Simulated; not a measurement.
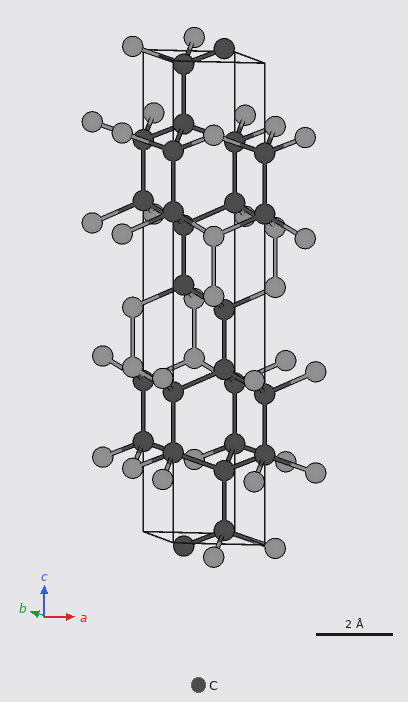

Figure 1. The structure as given in the input (ball-and-stick view of the cell of the calculation, seen slightly off an axis; neighbours outside the cell are drawn fainter). An atom can appear more than once, as a periodic image. Near neighbours in the periodic cell (some may lie outside the picture): C has 4 C at 1.53 to 1.63 Å.

## C: single-point calculation

C (P6₃/mmc, 12 atoms in the cell), computed with DFT PBE, scalar-relativistic, plane waves, PAW, PAW set soft_1, no spin polarisation.

The structure derives from an entry of the Crystallography Open Database. Figures and captions count atoms from 1; the log counts them from 0 in places.

**Input file**
```yaml
crystal:
  lattice:
    - [2.4764, 0.0, 0.0]
    - [-1.2382, 2.1446253099, 0.0]
    - [0.0, 0.0, 12.8952]
  atoms:
    - { symbol: C, position: [0.0, 0.0, 0.1868593266] }
    - { symbol: C, position: [0.0, 0.0, 0.6868593266] }
    - { symbol: C, position: [0.0, 0.0, 0.3131406734] }
    - { symbol: C, position: [0.0, 0.0, 0.8131406734] }
    - { symbol: C, position: [0.3333333333, 0.6666666667, 0.5207665411] }
    - { symbol: C, position: [0.6666666667, 0.3333333333, 0.0207665411] }
    - { symbol: C, position: [0.3333333333, 0.6666666667, 0.9792334589] }
    - { symbol: C, position: [0.6666666667, 0.3333333333, 0.4792334589] }
    - { symbol: C, position: [0.3333333333, 0.6666666667, 0.6450950823] }
    - { symbol: C, position: [0.6666666667, 0.3333333333, 0.1450950823] }
    - { symbol: C, position: [0.3333333333, 0.6666666667, 0.8549049177] }
    - { symbol: C, position: [0.6666666667, 0.3333333333, 0.3549049177] }
basis:
  ecutwfc: 520.0
kpoints:
  mp_grid: { grid: [12, 12, 2] }
hamiltonian:
  xc: pbe
  pseudopotentials: { kind: paw, paw: { folder: soft_1 } }
scf:
  occupations: { method: gaussian, width: 0.05 }
output:
  forces: true
  stress: true
  eigenvalues: true
  write_density: true
  write_potential: true
  elf: true
  volumetric_format: npy
```

Run on 2 threads of Arm Neoverse N1, 98 GiB of memory available, shared host.

Launch command:
```bash
dft run input.yaml --threads 2 --pin off --max-ram 4096MiB --backend cpu --events-out ev --progress --plain --runs-dir out
```

**Log**
```
Engine: dft, aarch64-unknown-linux-gnu
Pseudopotentials: kind: paw
Pseudopotential: C, paw, valence charge 4, recommended cutoff 420 eV (normal), [file]
Functional definition: PBE
  parameter kappa = 0.804
  parameter beta = 0.06672455060314922
  exchange = pbe_x(kappa = kappa, mu = beta*pi^2/3)
  correlation = pbe_c(beta = beta)
Crystal: 12 atoms, lattice volume = 68.486 Å³
Basis set: ecut = 520 eV, 1829 PW (Γ), exchange–correlation on 40×40×192 points (8 copies of the dense FFT grid, shifted against one another)
Bands: 36, of which v1, the nominal top of the filled ones, is band 24 counted from 1 (23 counted from 0)
Symmetry: 24 space group operations
Space group: P63/mmc (ITA 194), of the structure as read, at distance tolerance 4.1e-5 Å
k-points: 38 of 288
Non-local potential: C, projectors of the file, l = 0: 2, l = 1: 2, l = 2: 1
PAW form: soft (Blöchl's): semilocal exchange-correlation on the pseudo side does not see the compensation charge
PAW one-centre angular grid: C, 110 points (default); XC on 64 Gauss nodes
Initial density: superposition of atomic densities (chi_scale 0.1, normalization cell)
Initial wavefunctions: pseudopotential atomic-orbital guess
Functional: x = pbe(κ = 0.804, μ = 0.2195149727645171), c = pbe(β = 0.06672455060314922)
SCF iter   1: F=—  HF=-3012.499992 eV  |F-HF|=—  |Δ(HF+E_count)|=         —  Δρ=1.38e-1  dr2=9.27e0  ethr=3.10e-3  ⟨swp⟩=6.2  Hψ=6170  notcnv=0  defer=14
preconditioner: auto → none  [insulator: Δε(μ)=4.576 eV  Ē_g=17.046 eV  σ=0.050 eV  W_gap=1.00  n_scr=10 (ndim 8)  ℏωp=31.1 eV  f_vac=0.000  D(μ)=0.00/eV (n_scr^D=0)  ε∞_Penn≈4.3]
SCF iter   2: F=—  HF=-3009.525374 eV  |F-HF|=—  |Δ(HF+E_count)|=    2.97e0  Δρ=5.74e-2  dr2=1.45e0  ethr=3.10e-3  ⟨swp⟩=2.7  Hψ=2958  notcnv=0  defer=222
SCF iter   3: F=—  HF=-3009.153019 eV  |F-HF|=—  |Δ(HF+E_count)|=   3.72e-1  Δρ=5.09e-3  dr2=6.21e-3  ethr=3.03e-3  ⟨swp⟩=2.9  Hψ=2274  notcnv=0  defer=222
SCF iter   4: F=—  HF=-3009.156243 eV  |F-HF|=—  |Δ(HF+E_count)|=   3.22e-3  Δρ=4.81e-4  dr2=3.26e-4  ethr=1.29e-5  ⟨swp⟩=2.5  Hψ=2066  notcnv=0  defer=222
SCF iter   5: F=—  HF=-3009.156177 eV  |F-HF|=—  |Δ(HF+E_count)|=   6.59e-5  Δρ=1.68e-4  dr2=1.12e-5  ethr=6.79e-7  ⟨swp⟩=2.0  Hψ=1760  notcnv=0  defer=222
SCF iter   6: F=—  HF=-3009.156312 eV  |F-HF|=—  |Δ(HF+E_count)|=   1.35e-4  Δρ=4.46e-5  dr2=3.99e-7  ethr=2.34e-8  ⟨swp⟩=2.1  Hψ=2172  notcnv=0  defer=222
SCF iter   7: F=-3009.156313 eV  HF=-3009.156313 eV  |F-HF|=3.41e-9  |Δ(HF+E_count)|=   8.20e-7  Δρ=4.43e-6  dr2=6.80e-9  ethr=2.08e-10  ⟨swp⟩=16.5  Hψ=10566  notcnv=0
SCF 1 converged in 7 iterations: F = -3009.156313 eV  dr2 = 6.80e-9
  greatest PAW one-centre occupation: 0.647 electrons in one spin orbital (limit 2), on the C atom at site 7 (counted from 0), in its partial waves of l = 0
```

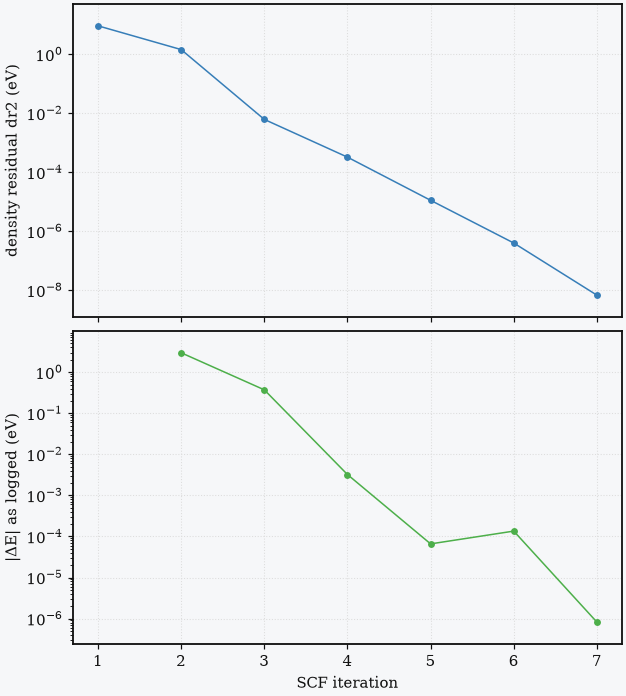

Figure 2. Convergence of the self-consistent field: density residual dr2 and size of the energy change against the SCF iteration. The residual falls at every step.

```
SCF converged after 7 iterations
Free energy (F): -3009.156313 eV
Harris-Foulkes:  -3009.156313 eV  (|F-HF|=3.41e-9)
Internal energy: -3009.156313 eV  (E = F + TS)
E sigma→0 (E₀):  -3009.156313 eV
Fermi energy:    15.399829 eV
--- Per-component energies (eV) ---
  E_band       = 205.813393
  E_kinetic    = 1076.406643
  E_local      = -670.244423  (includes V_loc(G=0)·N_el)
  E_nonlocal   = 275.474562
  E_hartree    = 161.270008
  E_xc         = -571.907816
  E_vxc        = -706.275304  (∫ρ·V_xc dr)
  E_paw        = -1199.426505  (= ΣΔE_a)
  E_vpaw       = -92.087741  (= ΣTr[D̂ρ^β])
  E_aug_tail   = 0.000022  (compensation charges beyond the density's cutoff)
  E_ewald      = -2080.728805
  E_smearing   = -0.000000  (= −TS)
  E_closure    = -0.000000  (closes the sum)
  Σ components = -3009.156313   (vs F -3009.156313, Δ=0.00e0)
--- Forces (eV/Å), atoms counted from 1 ---
  atom   1  C     -0.00000000     0.00000000    -0.03239036
  atom   2  C      0.00000000    -0.00000000    -0.03239036
  atom   3  C     -0.00000000     0.00000000     0.03239036
  atom   4  C     -0.00000000    -0.00000000     0.03239036
  atom   5  C     -0.00000000    -0.00000000     0.00543822
  atom   6  C      0.00000000     0.00000000     0.00543822
  atom   7  C      0.00000000    -0.00000000    -0.00543822
  atom   8  C      0.00000000     0.00000000    -0.00543822
  atom   9  C      0.00000000     0.00000000     0.08952409
  atom  10  C      0.00000000    -0.00000000     0.08952409
  atom  11  C      0.00000000     0.00000000    -0.08952409
  atom  12  C      0.00000000    -0.00000000    -0.08952409
  max |Σ_I F_I| component: 1.11e-16 eV/Å
--- Stress (GPa, compression-positive) ---
       21.366566       0.000000       0.000000
        0.000000      21.366566       0.000000
        0.000000       0.000000     -39.900368
  P = ⅓ Tr σ = 0.9443 GPa (9.443 kbar)
--- Band table (eV; the first three rows and the last of 38) ---
  k-point 0: bands = ["-8.1959", "-7.5439", "-7.4526", "-5.5076", "-5.4495", "-3.2626", "-0.0304", "3.3655", "3.4541", "8.8343", "8.8796", "10.9400", "10.9400", "11.3806", "11.3806", "11.3956", "11.3956", "12.4852", "12.4852", "12.5690", "12.5690", "13.0734", "13.3343", "13.3343", "17.4650", "19.2790", "19.2790", "20.1883", "20.1883", "20.4670", "20.4806", "20.4806", "20.5683", "21.5565", "21.5565", "22.0668"]
  k-point 1: bands = ["-8.0215", "-8.0215", "-6.6396", "-6.6396", "-4.1284", "-4.1284", "1.1445", "1.1445", "6.0504", "6.0504", "11.0545", "11.0545", "11.0545", "11.0545", "11.5555", "11.5555", "11.9046", "11.9046", "11.9046", "11.9046", "13.0919", "13.0919", "13.0919", "13.0919", "18.6977", "18.6977", "19.5873", "19.5873", "19.5873", "19.5873", "21.1295", "21.1295", "21.1295", "21.1295", "21.8492", "21.8492"]
  k-point 2: bands = ["-8.0183", "-7.3673", "-7.2765", "-5.3359", "-5.2785", "-3.1032", "0.1395", "3.5073", "3.5956", "8.8901", "8.9358", "10.0619", "10.5376", "10.5397", "10.5455", "11.0156", "11.0301", "11.6875", "11.7752", "12.1911", "12.2436", "12.5770", "12.8864", "13.0416", "17.7734", "19.2677", "19.6839", "20.0620", "20.0901", "20.6557", "20.8830", "20.8898", "21.2502", "21.5568", "21.9847", "22.1694"]
  k-point 37: bands = ["-0.6390", "-0.6390", "-0.2888", "-0.2888", "-0.1957", "-0.1957", "1.5287", "1.5287", "1.7948", "1.7948", "2.3758", "2.3758", "3.7802", "3.7802", "4.4371", "4.4371", "4.9616", "4.9616", "7.4576", "7.4576", "8.0097", "8.0097", "8.3820", "8.3820", "18.7755", "18.7755", "19.6395", "19.6395", "20.6130", "20.6130", "23.6234", "23.6234", "23.8661", "23.8661", "25.1241", "25.1241"]
```

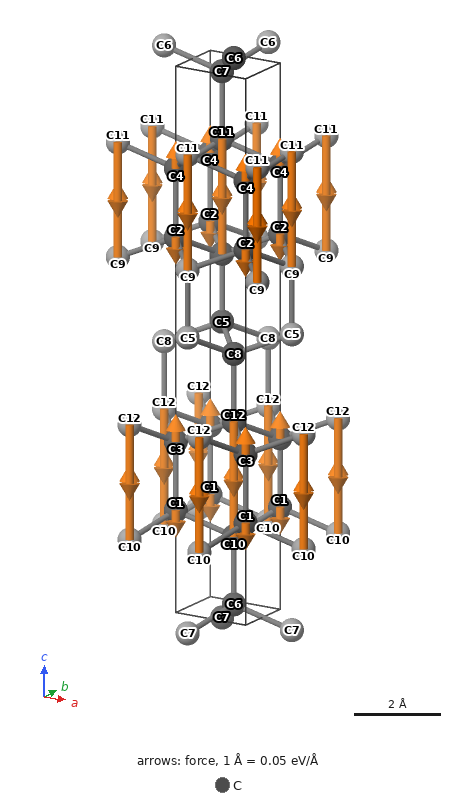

Figure 3. Forces on the atoms as orange arrows (ball-and-stick view of the cell of the calculation, seen slightly off an axis; neighbours outside the cell are drawn fainter; atoms are numbered from 1 in the order of the input); the smallest are left out. The largest act on C9, C10, C11, C12 (0.09 eV/Å); C1, C2, C3, C4 (0.03 eV/Å). The geometry is not a stationary point of this energy.

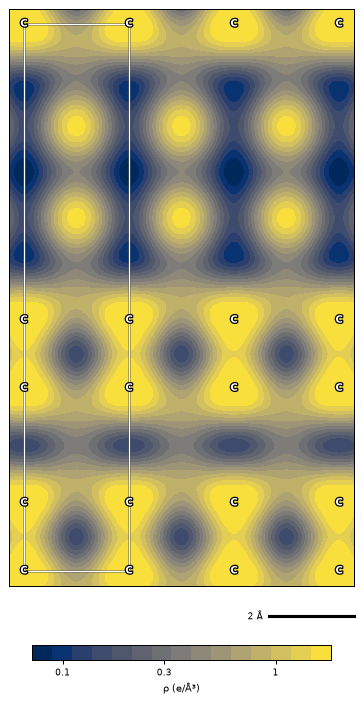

Figure 4. Valence charge density (pseudo) on the (100) plane of the conventional cell. C–C (1.60 Å): ρ is about 1.4 e/Å³ halfway. Away from the nuclei the density in this plane falls to 0.07 e/Å³ at its lowest. Core electrons are frozen (PAW), so the fields are smoothed inside the atomic spheres.

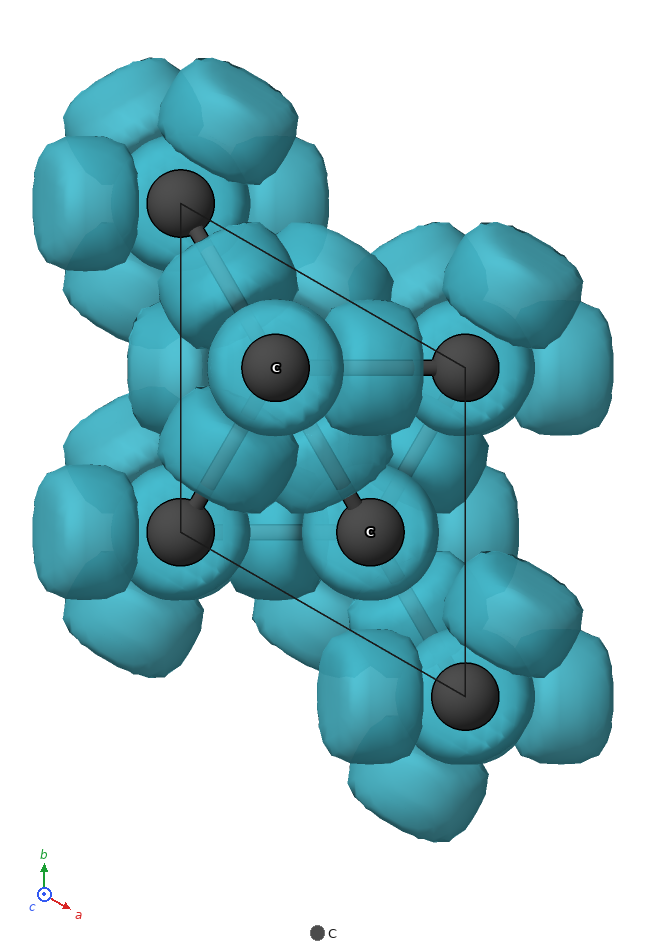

Figure 5. Isosurface of the electron localisation function at 0.7 (cyan), seen along the c axis. Only the valence region is drawn (cores and ρ < 0.01 e/Å³ removed). Sticks mark near contacts. The outline is the cell set on symmetry axes. Profiles from the grid: C–C (1.53 Å): the ELF peaks at about 0.95 between the atoms, which marks localised, shared-pair bonding. C–C (1.60 Å): the ELF peaks at about 0.95 between the atoms, which marks localised, shared-pair bonding.

**Summary**

```json
{"quantity": "outcome", "value": "converged"}
{"quantity": "space group (tolerance 0.01 Å)", "value": "P6₃/mmc (194)"}
{"quantity": "electrons treated", "value": "48"}
{"quantity": "free energy", "value": "−3009.1563 eV"}
{"quantity": "Fermi energy", "value": "15.400 eV"}
{"quantity": "gap on the k-point mesh", "value": "4.13 eV"}
{"quantity": "pressure", "value": "0.94 GPa"}
{"quantity": "largest force (length of the vector)", "value": "0.090 eV/Å"}
{"quantity": "wall time", "value": "9 s (CPU time 17 s)"}
{"quantity": "peak memory", "value": "0.39 GiB"}
```
